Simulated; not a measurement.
# AlGaN (doublet): PBE, BLYP, r2SCAN, PBE0, B3LYP, wB97M-V, B2PLYP over vertical spin and charge gaps, cc-pVTZ

How well do these functionals follow the top wave-function level for AlGaN (doublet) over vertical spin and charge gaps?

The runs use an electronic-structure code, Gaussian basis; cc-pVTZ, all electrons in the functionals, frozen cores in the correlation of double hybrids and RPA.

The runs, in order: PBE, BLYP, r2SCAN, PBE0, B3LYP, wB97M-V, B2PLYP, at charge 0, doublet; charge 0, quartet; charge 1, singlet; charge 1, triplet (not every functional at every point).

6 further runs of the same task are left out: 3 for a known fault of the program, 3 set aside as unsound or not needed.

## Step 1: The geometry

The geometry is a PBE0/def2-TZVP stationary point (not a proven minimum). No spin-orbit coupling is included. The filled d shell of Ga may be among the frozen orbitals whatever the setting's name suggests; the logs give the count.

3 atoms, charge 0, spin multiplicity 2.

Atoms are counted from 1 here; the program's logs count them from 0.

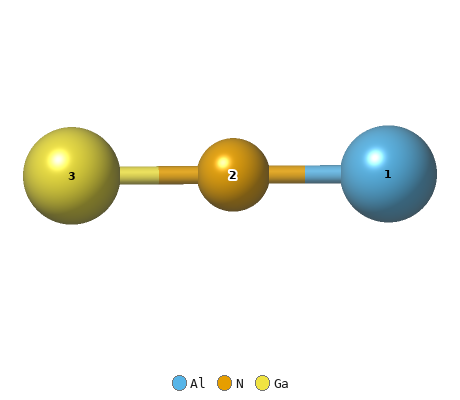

The structure; aluminium blue, nitrogen amber, gallium yellow; atoms are numbered from 1 in the order of the file.

No dispersion term is added; wB97M-V holds VV10 nonlocal correlation. B3LYP takes the VWN-RPA correlation.

The geometry shown and the zero of energy belong to the point charge 0, doublet. The yardstick, UCCSD(T), and other wave-function levels (R restricted, U unrestricted, valence and pair active spaces) come from earlier runs.

## Step 2: PBE, charge 0, doublet

in.yaml

```yaml
crystal:
  periodic: [false, false, false]
  atoms:
    - {symbol: Al, position_ang: [0.000000, 0.000000, -1.732100]}
    - {symbol: N, position_ang: [0.000000, 0.000000, -0.023700]}
    - {symbol: Ga, position_ang: [0.000000, 0.000000, 1.755800]}
basis:
  gaussian: {orbitals: cc-pVTZ}
magnetization: {spin_polarized: true, initial_magnetization: 1}
hamiltonian: {xc: {name: PBE}}
output: {orbitals: {seedname: orbitals}}
```

Command:

```bash
$ dft run in.yaml --threads 2 --pin off --events-out ev --progress --plain --max-ram 24576MiB --backend cuda --devices 0, --max-vram 18GiB
```

Output, cut to the lines that bear on the results:

```text
Functional definition: PBE
  name "PBE"
  cite "Perdew, Burke & Ernzerhof, Phys. Rev. Lett. 77, 3865 (1996) doi:10.1103/PhysRevLett.77.3865"
  parent pbe
[...]
811 factors; their error is unknown
[...]
mean field -60452.55650708 eV, -2221.5904754207 hartree, gradient 1.6e-5 eV, S^2 0.754375; 4 other end points of the search recorded, 0 dependent functions left out
reference -60452.55653870 eV, -2221.5904765825 hartree; 26, 25 occupied and 81, 82 virtual orbitals, 811 factors
Total energy: -60452.55653870 eV, -2221.5904765825 hartree
```

Run time: 7 s. Hardware: 1 × H100 (card shared with other runs) with 2 threads of AMD EPYC 7R13, shared host; peak host memory 0.79 GiB.

From the report: ⟨S²⟩ of the determinant 0.754 (pure doublet: 0.75).

## Step 3: PBE, charge 0, quartet

in.yaml: that of step 2 with these lines changed.

```diff
@@ -8,3 +8,3 @@
   gaussian: {orbitals: cc-pVTZ}
-magnetization: {spin_polarized: true, initial_magnetization: 1}
+magnetization: {spin_polarized: true, initial_magnetization: 3}
 hamiltonian: {xc: {name: PBE}}
```

Same command.

Output, cut to the lines that bear on the results:

```text
Functional definition: PBE
  name "PBE"
  cite "Perdew, Burke & Ernzerhof, Phys. Rev. Lett. 77, 3865 (1996) doi:10.1103/PhysRevLett.77.3865"
  parent pbe
[...]
811 factors; their error is unknown
[...]
mean field -60449.04919160 eV, -2221.4615839540 hartree, gradient 3.6e-6 eV, S^2 3.766315; 14 other end points of the search recorded, 0 dependent functions left out
reference -60449.04922468 eV, -2221.4615851700 hartree; 27, 24 occupied and 80, 83 virtual orbitals, 811 factors
Total energy: -60449.04922468 eV, -2221.4615851700 hartree
```

Run time: 19 s. Hardware: 1 × H100 (card shared with other runs) with 2 threads of AMD EPYC 7R13, shared host; peak host memory 0.79 GiB.

From the report: ⟨S²⟩ of the determinant 3.766 (pure quartet: 3.75).

From charge 0, doublet: +80.9 kcal/mol.

## Step 4: PBE, charge 1, singlet

in.yaml: that of step 3 with these lines changed.

```diff
@@ -8,3 +8,4 @@
   gaussian: {orbitals: cc-pVTZ}
-magnetization: {spin_polarized: true, initial_magnetization: 3}
+total_charge: 1
+magnetization: {spin_polarized: true, initial_magnetization: 0}
 hamiltonian: {xc: {name: PBE}}
```

Command:

```bash
$ dft run in.yaml --threads 1 --pin off --events-out ev --progress --plain --max-ram 4096MiB --backend cpu
```

Output, cut to the lines that bear on the results:

```text
Functional definition: PBE
  name "PBE"
  cite "Perdew, Burke & Ernzerhof, Phys. Rev. Lett. 77, 3865 (1996) doi:10.1103/PhysRevLett.77.3865"
  parent pbe
[...]
811 factors; their error is unknown
[...]
mean field -60444.60504725 eV, -2221.2982646617 hartree, gradient 1.1e-5 eV, S^2 0.233241; 10 other end points of the search recorded, 0 dependent functions left out
reference -60444.60508536 eV, -2221.2982660622 hartree; 25, 25 occupied and 82, 82 virtual orbitals, 811 factors
Total energy: -60444.60508536 eV, -2221.2982660622 hartree
```

Wall time 16 s (1 thread of AMD EPYC 7R13, shared host); peak memory 0.25 GiB.

From the report: ⟨S²⟩ of the determinant 0.233 (pure singlet: 0.00).

From charge 0, doublet: +183.4 kcal/mol.

## Step 5: PBE, charge 1, triplet

in.yaml: that of step 4 with these lines changed.

```diff
@@ -9,3 +9,3 @@
 total_charge: 1
-magnetization: {spin_polarized: true, initial_magnetization: 0}
+magnetization: {spin_polarized: true, initial_magnetization: 2}
 hamiltonian: {xc: {name: PBE}}
```

Command:

```bash
$ dft run in.yaml --threads 2 --pin off --events-out ev --progress --plain --max-ram 24576MiB --backend cuda --devices 0, --max-vram 18GiB
```

Output, cut to the lines that bear on the results:

```text
Functional definition: PBE
  name "PBE"
  cite "Perdew, Burke & Ernzerhof, Phys. Rev. Lett. 77, 3865 (1996) doi:10.1103/PhysRevLett.77.3865"
  parent pbe
[...]
811 factors; their error is unknown
[...]
mean field -60443.97292400 eV, -2221.2750345606 hartree, gradient 3.9e-6 eV, S^2 2.008090; 13 other end points of the search recorded, 0 dependent functions left out
reference -60443.97296257 eV, -2221.2750359779 hartree; 26, 24 occupied and 81, 83 virtual orbitals, 811 factors
Total energy: -60443.97296257 eV, -2221.2750359779 hartree
```

Wall time 6.5 s (1 × H100 (card shared with other runs) with 2 threads of AMD EPYC 7R13, shared host); peak host memory 0.79 GiB.

From the report: ⟨S²⟩ of the determinant 2.008 (pure triplet: 2.00).

From charge 0, doublet: +197.9 kcal/mol.

## Step 6: BLYP, charge 0, doublet

in.yaml: that of step 5 with these lines changed.

```diff
@@ -8,5 +8,3 @@
   gaussian: {orbitals: cc-pVTZ}
-total_charge: 1
-magnetization: {spin_polarized: true, initial_magnetization: 2}
-hamiltonian: {xc: {name: PBE}}
-output: {orbitals: {seedname: orbitals}}
+magnetization: {spin_polarized: true, initial_magnetization: 1}
+hamiltonian: {xc: {name: BLYP}}
```

Same command.

Output, cut to the lines that bear on the results:

```text
Functional definition: BLYP
  name "BLYP"
  cite "Becke, Phys. Rev. A 38, 3098 (1988) doi:10.1103/PhysRevA.38.3098"
  cite "Lee, Yang & Parr, Phys. Rev. B 37, 785 (1988) doi:10.1103/PhysRevB.37.785"
[...]
811 factors; their error is unknown
[...]
mean field -60467.94729666 eV, -2222.1560765055 hartree, gradient 1.4e-5 eV, S^2 0.753229; 4 other end points of the search recorded, 0 dependent functions left out
reference -60467.94755062 eV, -2222.1560858383 hartree; 26, 25 occupied and 81, 82 virtual orbitals, 811 factors
Total energy: -60467.94755062 eV, -2222.1560858383 hartree
```

It took 9 s on 1 × H100 (card shared with other runs) with 2 threads of AMD EPYC 7R13, shared host; peak host memory 0.79 GiB.

From the report: ⟨S²⟩ of the determinant 0.753 (pure doublet: 0.75).

## Step 7: BLYP, charge 1, singlet

in.yaml: that of step 6 with these lines changed.

```diff
@@ -8,3 +8,4 @@
   gaussian: {orbitals: cc-pVTZ}
-magnetization: {spin_polarized: true, initial_magnetization: 1}
+total_charge: 1
+magnetization: {spin_polarized: true, initial_magnetization: 0}
 hamiltonian: {xc: {name: BLYP}}
```

Command:

```bash
$ dft run in.yaml --threads 1 --pin off --events-out ev --progress --plain --max-ram 4096MiB --backend cpu
```

Output, cut to the lines that bear on the results:

```text
Functional definition: BLYP
  name "BLYP"
  cite "Becke, Phys. Rev. A 38, 3098 (1988) doi:10.1103/PhysRevA.38.3098"
  cite "Lee, Yang & Parr, Phys. Rev. B 37, 785 (1988) doi:10.1103/PhysRevB.37.785"
[...]
811 factors; their error is unknown
[...]
mean field -60460.11748009 eV, -2221.8683360537 hartree, gradient 6.4e-6 eV, S^2 0.000000; 10 other end points of the search recorded, 0 dependent functions left out
reference -60460.11775453 eV, -2221.8683461394 hartree; 25, 25 occupied and 82, 82 virtual orbitals, 811 factors
Total energy: -60460.11775453 eV, -2221.8683461394 hartree
```

It took 18 s on 1 thread of AMD EPYC 7R13, shared host; peak memory 0.27 GiB.

From the report: ⟨S²⟩ of the determinant 0.000 (pure singlet: 0.00).

From charge 0, doublet: +180.6 kcal/mol.

## Step 8: r2SCAN, charge 0, doublet

in.yaml: that of step 7 with these lines changed.

```diff
@@ -8,4 +8,4 @@
   gaussian: {orbitals: cc-pVTZ}
-total_charge: 1
-magnetization: {spin_polarized: true, initial_magnetization: 0}
-hamiltonian: {xc: {name: BLYP}}
+magnetization: {spin_polarized: true, initial_magnetization: 1}
+hamiltonian: {xc: {name: r2SCAN}}
+output: {forces: true}
```

Command:

```bash
$ dft run in.yaml --threads 2 --pin off --events-out ev --progress --plain --max-ram 24576MiB --backend cuda --devices 0, --max-vram 18GiB
```

Output:

```text
Functional definition: r2SCAN
  name "r2SCAN"
  cite "Furness, Kaplan, Ning, Perdew & Sun, J. Phys. Chem. Lett. 11, 8208 (2020) doi:10.1021/acs.jpclett.0c02405"
  cite "Furness, Kaplan, Ning, Perdew & Sun, J. Phys. Chem. Lett. 11, 9248 (2020) doi:10.1021/acs.jpclett.0c03077"
  parent r2scan
  parameter k0 = 0.174
  parameter k1 = 0.065
  parameter a1 = 4.9479
  exchange = r2scan_x(k0 = k0, k1 = k1, a1 = a1)
  correlation = r2scan_c
811 factors; their error is unknown
mean field evaluation 1: about -60444.6325 eV, gradient 6.6e1 eV
mean field evaluation 2: about -60290.6988 eV, gradient 1.2e2 eV
mean field evaluation 4: about -60454.2604 eV, gradient 3.8e1 eV
mean field evaluation 8: about -60463.8287 eV, gradient 1.0e0 eV
mean field evaluation 16: about -60463.8211 eV, gradient 1.9e-3 eV
mean field evaluation 32: about -60463.1026 eV, gradient 3.1e0 eV
mean field -60463.82105503 eV, -2222.0044399223 hartree, gradient 6.1e-5 eV, S^2 0.760946; 5 other end points of the search recorded, 0 dependent functions left out
the calculation of the forces begins
reference -60463.82107138 eV, -2222.0044405233 hartree; 26, 25 occupied and 81, 82 virtual orbitals, 811 factors
Total energy: -60463.82107138 eV, -2222.0044405233 hartree
Atom 0 at     0.000000     0.000000    -1.732100 Å, force     0.000000    -0.000000    -0.230219 eV/Å
Atom 1 at     0.000000     0.000000    -0.023700 Å, force    -0.000000     0.000000     0.270578 eV/Å
Atom 2 at     0.000000     0.000000     1.755800 Å, force     0.000000    -0.000000    -0.040358 eV/Å
Dipole moment:     0.000000     0.000000    -0.164934 e Å
```

Run time: 9 s. Hardware: 1 × H100 (card shared with other runs) with 2 threads of AMD EPYC 7R13, shared host; peak host memory 0.81 GiB.

From the report: ⟨S²⟩ of the determinant 0.761 (pure doublet: 0.75).

## Step 9: r2SCAN, charge 0, quartet

in.yaml: that of step 8 with these lines changed.

```diff
@@ -8,3 +8,3 @@
   gaussian: {orbitals: cc-pVTZ}
-magnetization: {spin_polarized: true, initial_magnetization: 1}
+magnetization: {spin_polarized: true, initial_magnetization: 3}
 hamiltonian: {xc: {name: r2SCAN}}
```

The command is unchanged.

Output:

```text
Functional definition: r2SCAN
  name "r2SCAN"
  cite "Furness, Kaplan, Ning, Perdew & Sun, J. Phys. Chem. Lett. 11, 8208 (2020) doi:10.1021/acs.jpclett.0c02405"
  cite "Furness, Kaplan, Ning, Perdew & Sun, J. Phys. Chem. Lett. 11, 9248 (2020) doi:10.1021/acs.jpclett.0c03077"
  parent r2scan
  parameter k0 = 0.174
  parameter k1 = 0.065
  parameter a1 = 4.9479
  exchange = r2scan_x(k0 = k0, k1 = k1, a1 = a1)
  correlation = r2scan_c
811 factors; their error is unknown
mean field evaluation 1: about -60442.0345 eV, gradient 6.5e1 eV
mean field evaluation 2: about -60301.9528 eV, gradient 1.1e2 eV
mean field evaluation 4: about -60460.1163 eV, gradient 1.4e1 eV
mean field evaluation 8: about -60460.6416 eV, gradient 1.9e-1 eV
mean field evaluation 16: about -60460.6260 eV, gradient 9.1e-4 eV
mean field evaluation 32: about -60460.4390 eV, gradient 6.4e-3 eV
mean field evaluation 64: about -60460.4305 eV, gradient 1.3e0 eV
mean field evaluation 96: about -60459.2580 eV, gradient 6.0e0 eV
mean field evaluation 128: about -60460.4343 eV, gradient 4.1e-1 eV
mean field -60460.62601936 eV, -2221.8870245271 hartree, gradient 2.2e-5 eV, S^2 3.787708; 11 other end points of the search recorded, 0 dependent functions left out
the calculation of the forces begins
reference -60460.62603751 eV, -2221.8870251942 hartree; 27, 24 occupied and 80, 83 virtual orbitals, 811 factors
Total energy: -60460.62603751 eV, -2221.8870251942 hartree
Atom 0 at     0.000000     0.000000    -1.732100 Å, force     0.000000    -0.000000     0.158311 eV/Å
Atom 1 at     0.000000     0.000000    -0.023700 Å, force    -0.000000     0.000000     1.123811 eV/Å
Atom 2 at     0.000000     0.000000     1.755800 Å, force     0.000000    -0.000000    -1.282123 eV/Å
Dipole moment:     0.000000     0.000000    -0.010794 e Å
```

Run time: 9.5 s. Hardware: 1 × H100 (card shared with other runs) with 2 threads of AMD EPYC 7R13, shared host; peak host memory 0.82 GiB.

From the report: ⟨S²⟩ of the determinant 3.788 (pure quartet: 3.75).

From charge 0, doublet: +73.7 kcal/mol.

## Step 10: r2SCAN, charge 1, singlet

in.yaml: that of step 9 with these lines changed.

```diff
@@ -8,3 +8,4 @@
   gaussian: {orbitals: cc-pVTZ}
-magnetization: {spin_polarized: true, initial_magnetization: 3}
+total_charge: 1
+magnetization: {spin_polarized: true, initial_magnetization: 0}
 hamiltonian: {xc: {name: r2SCAN}}
```

Command:

```bash
$ dft run in.yaml --threads 1 --pin off --events-out ev --progress --plain --max-ram 4096MiB --backend cpu
```

Output:

```text
Functional definition: r2SCAN
  name "r2SCAN"
  cite "Furness, Kaplan, Ning, Perdew & Sun, J. Phys. Chem. Lett. 11, 8208 (2020) doi:10.1021/acs.jpclett.0c02405"
  cite "Furness, Kaplan, Ning, Perdew & Sun, J. Phys. Chem. Lett. 11, 9248 (2020) doi:10.1021/acs.jpclett.0c03077"
  parent r2scan
  parameter k0 = 0.174
  parameter k1 = 0.065
  parameter a1 = 4.9479
  exchange = r2scan_x(k0 = k0, k1 = k1, a1 = a1)
  correlation = r2scan_c
811 factors; their error is unknown
mean field evaluation 1: about -60414.7590 eV, gradient 9.4e1 eV
mean field evaluation 2: about -60198.6828 eV, gradient 1.3e2 eV
mean field evaluation 4: about -60435.0764 eV, gradient 5.2e1 eV
mean field evaluation 8: about -60455.4342 eV, gradient 4.8e0 eV
mean field evaluation 16: about -60455.6523 eV, gradient 1.2e-5 eV
mean field evaluation 32: about -60455.6494 eV, gradient 1.1e0 eV
mean field evaluation 64: about -60452.7901 eV, gradient 1.6e1 eV
mean field evaluation 96: about -60454.8085 eV, gradient 4.9e0 eV
mean field evaluation 128: about -60455.8809 eV, gradient 4.8e-5 eV
mean field -60455.88088056 eV, -2221.7126438926 hartree, gradient 4.8e-5 eV, S^2 0.695426; 10 other end points of the search recorded, 0 dependent functions left out
the calculation of the forces begins
reference -60455.88090098 eV, -2221.7126446430 hartree; 25, 25 occupied and 82, 82 virtual orbitals, 811 factors
Total energy: -60455.88090098 eV, -2221.7126446430 hartree
Atom 0 at     0.000000     0.000000    -1.732100 Å, force     0.000000    -0.000000     0.640336 eV/Å
Atom 1 at     0.000000     0.000000    -0.023700 Å, force    -0.000000     0.000000     0.261897 eV/Å
Atom 2 at     0.000000     0.000000     1.755800 Å, force     0.000000    -0.000000    -0.902233 eV/Å
Dipole moment:     0.000000     0.000000    -0.874340 e Å
```

Run time: 48 s. Hardware: 1 thread of AMD EPYC 7R13, shared host; peak memory 0.3 GiB.

From the report: ⟨S²⟩ of the determinant 0.695 (pure singlet: 0.00). The determinant is far from a pure spin state, so its energy mixes those of several spin states (harmless only where they are near-degenerate, as at dissociation).

From charge 0, doublet: +183.1 kcal/mol.

## Step 11: r2SCAN, charge 1, triplet

in.yaml: that of step 10 with these lines changed.

```diff
@@ -9,4 +9,3 @@
 total_charge: 1
-magnetization: {spin_polarized: true, initial_magnetization: 0}
+magnetization: {spin_polarized: true, initial_magnetization: 2}
 hamiltonian: {xc: {name: r2SCAN}}
-output: {forces: true}
```

Command:

```bash
$ dft run in.yaml --threads 2 --pin off --events-out ev --progress --plain --max-ram 24576MiB --backend cuda --devices 0, --max-vram 18GiB
```

Output, cut to the lines that bear on the results:

```text
Functional definition: r2SCAN
  name "r2SCAN"
  cite "Furness, Kaplan, Ning, Perdew & Sun, J. Phys. Chem. Lett. 11, 8208 (2020) doi:10.1021/acs.jpclett.0c02405"
  cite "Furness, Kaplan, Ning, Perdew & Sun, J. Phys. Chem. Lett. 11, 9248 (2020) doi:10.1021/acs.jpclett.0c03077"
  parent r2scan
[...]
811 factors; their error is unknown
[...]
mean field -60455.47152360 eV, -2221.6976003018 hartree, gradient 4.6e-6 eV, S^2 2.012328; 4 other end points of the search recorded, 0 dependent functions left out
reference -60455.47154480 eV, -2221.6976010809 hartree; 26, 24 occupied and 81, 83 virtual orbitals, 811 factors
Total energy: -60455.47154480 eV, -2221.6976010809 hartree
```

Wall time 6.5 s (1 × H100 (card shared with other runs) with 2 threads of AMD EPYC 7R13, shared host); peak host memory 0.81 GiB.

From the report: ⟨S²⟩ of the determinant 2.012 (pure triplet: 2.00).

From charge 0, doublet: +192.5 kcal/mol.

## Step 12: PBE0, charge 0, doublet

in.yaml: that of step 11 with these lines changed.

```diff
@@ -8,4 +8,4 @@
   gaussian: {orbitals: cc-pVTZ}
-total_charge: 1
-magnetization: {spin_polarized: true, initial_magnetization: 2}
-hamiltonian: {xc: {name: r2SCAN}}
+magnetization: {spin_polarized: true, initial_magnetization: 1}
+hamiltonian: {xc: {name: PBE0}}
+output: {forces: true, orbitals: {seedname: orbitals}}
```

Same command.

Output, cut to the lines that bear on the results:

```text
Functional definition: PBE0
  name "PBE0"
  cite "Adamo & Barone, J. Chem. Phys. 110, 6158 (1999) doi:10.1063/1.478522"
  cite "Perdew, Burke & Ernzerhof, Phys. Rev. Lett. 77, 3865 (1996) doi:10.1103/PhysRevLett.77.3865"
  parent pbe
[...]
863 factors; their error is unknown
[...]
mean field -60453.83758627 eV, -2221.6375542125 hartree, gradient 4.2e-5 eV, S^2 0.760533; 1 other end points of the search recorded, 0 dependent functions left out
[...]
reference -60453.83761014 eV, -2221.6375550899 hartree; 26, 25 occupied and 81, 82 virtual orbitals, 863 factors
Total energy: -60453.83761014 eV, -2221.6375550899 hartree
Atom 0 at     0.000000     0.000000    -1.732100 Å, force    -0.000000     0.000000    -0.179322 eV/Å
Atom 1 at     0.000000     0.000000    -0.023700 Å, force     0.000000    -0.000000     0.189414 eV/Å
Atom 2 at     0.000000     0.000000     1.755800 Å, force    -0.000000     0.000000    -0.010092 eV/Å
Dipole moment:     0.000000     0.000000    -0.128927 e Å
```

Run time: 11 s. Hardware: 1 × H100 (card shared with other runs) with 2 threads of AMD EPYC 7R13, shared host; peak host memory 0.79 GiB.

From the report: ⟨S²⟩ of the determinant 0.761 (pure doublet: 0.75).

## Step 13: PBE0, charge 0, quartet

in.yaml: that of step 12 with these lines changed.

```diff
@@ -8,3 +8,3 @@
   gaussian: {orbitals: cc-pVTZ}
-magnetization: {spin_polarized: true, initial_magnetization: 1}
+magnetization: {spin_polarized: true, initial_magnetization: 3}
 hamiltonian: {xc: {name: PBE0}}
```

The command is unchanged.

Output, cut to the lines that bear on the results:

```text
Functional definition: PBE0
  name "PBE0"
  cite "Adamo & Barone, J. Chem. Phys. 110, 6158 (1999) doi:10.1063/1.478522"
  cite "Perdew, Burke & Ernzerhof, Phys. Rev. Lett. 77, 3865 (1996) doi:10.1103/PhysRevLett.77.3865"
  parent pbe
[...]
863 factors; their error is unknown
[...]
mean field -60450.46916007 eV, -2221.5137668328 hartree, gradient 2.4e-5 eV, S^2 3.784831; 5 other end points of the search recorded, 0 dependent functions left out
[...]
reference -60450.46918529 eV, -2221.5137677599 hartree; 27, 24 occupied and 80, 83 virtual orbitals, 863 factors
Total energy: -60450.46918529 eV, -2221.5137677599 hartree
Atom 0 at     0.000000     0.000000    -1.732100 Å, force    -0.000000     0.000000     0.281827 eV/Å
Atom 1 at     0.000000     0.000000    -0.023700 Å, force     0.000000     0.000000     1.087546 eV/Å
Atom 2 at     0.000000     0.000000     1.755800 Å, force    -0.000000    -0.000000    -1.369373 eV/Å
Dipole moment:     0.000000     0.000000     0.042809 e Å
```

Wall time 3.1 s (1 × H100 (card shared with other runs) with 2 threads of AMD EPYC 7R13, shared host); peak host memory 0.79 GiB.

From the report: ⟨S²⟩ of the determinant 3.785 (pure quartet: 3.75).

From charge 0, doublet: +77.7 kcal/mol.

(Continued in part 2 of 3.)
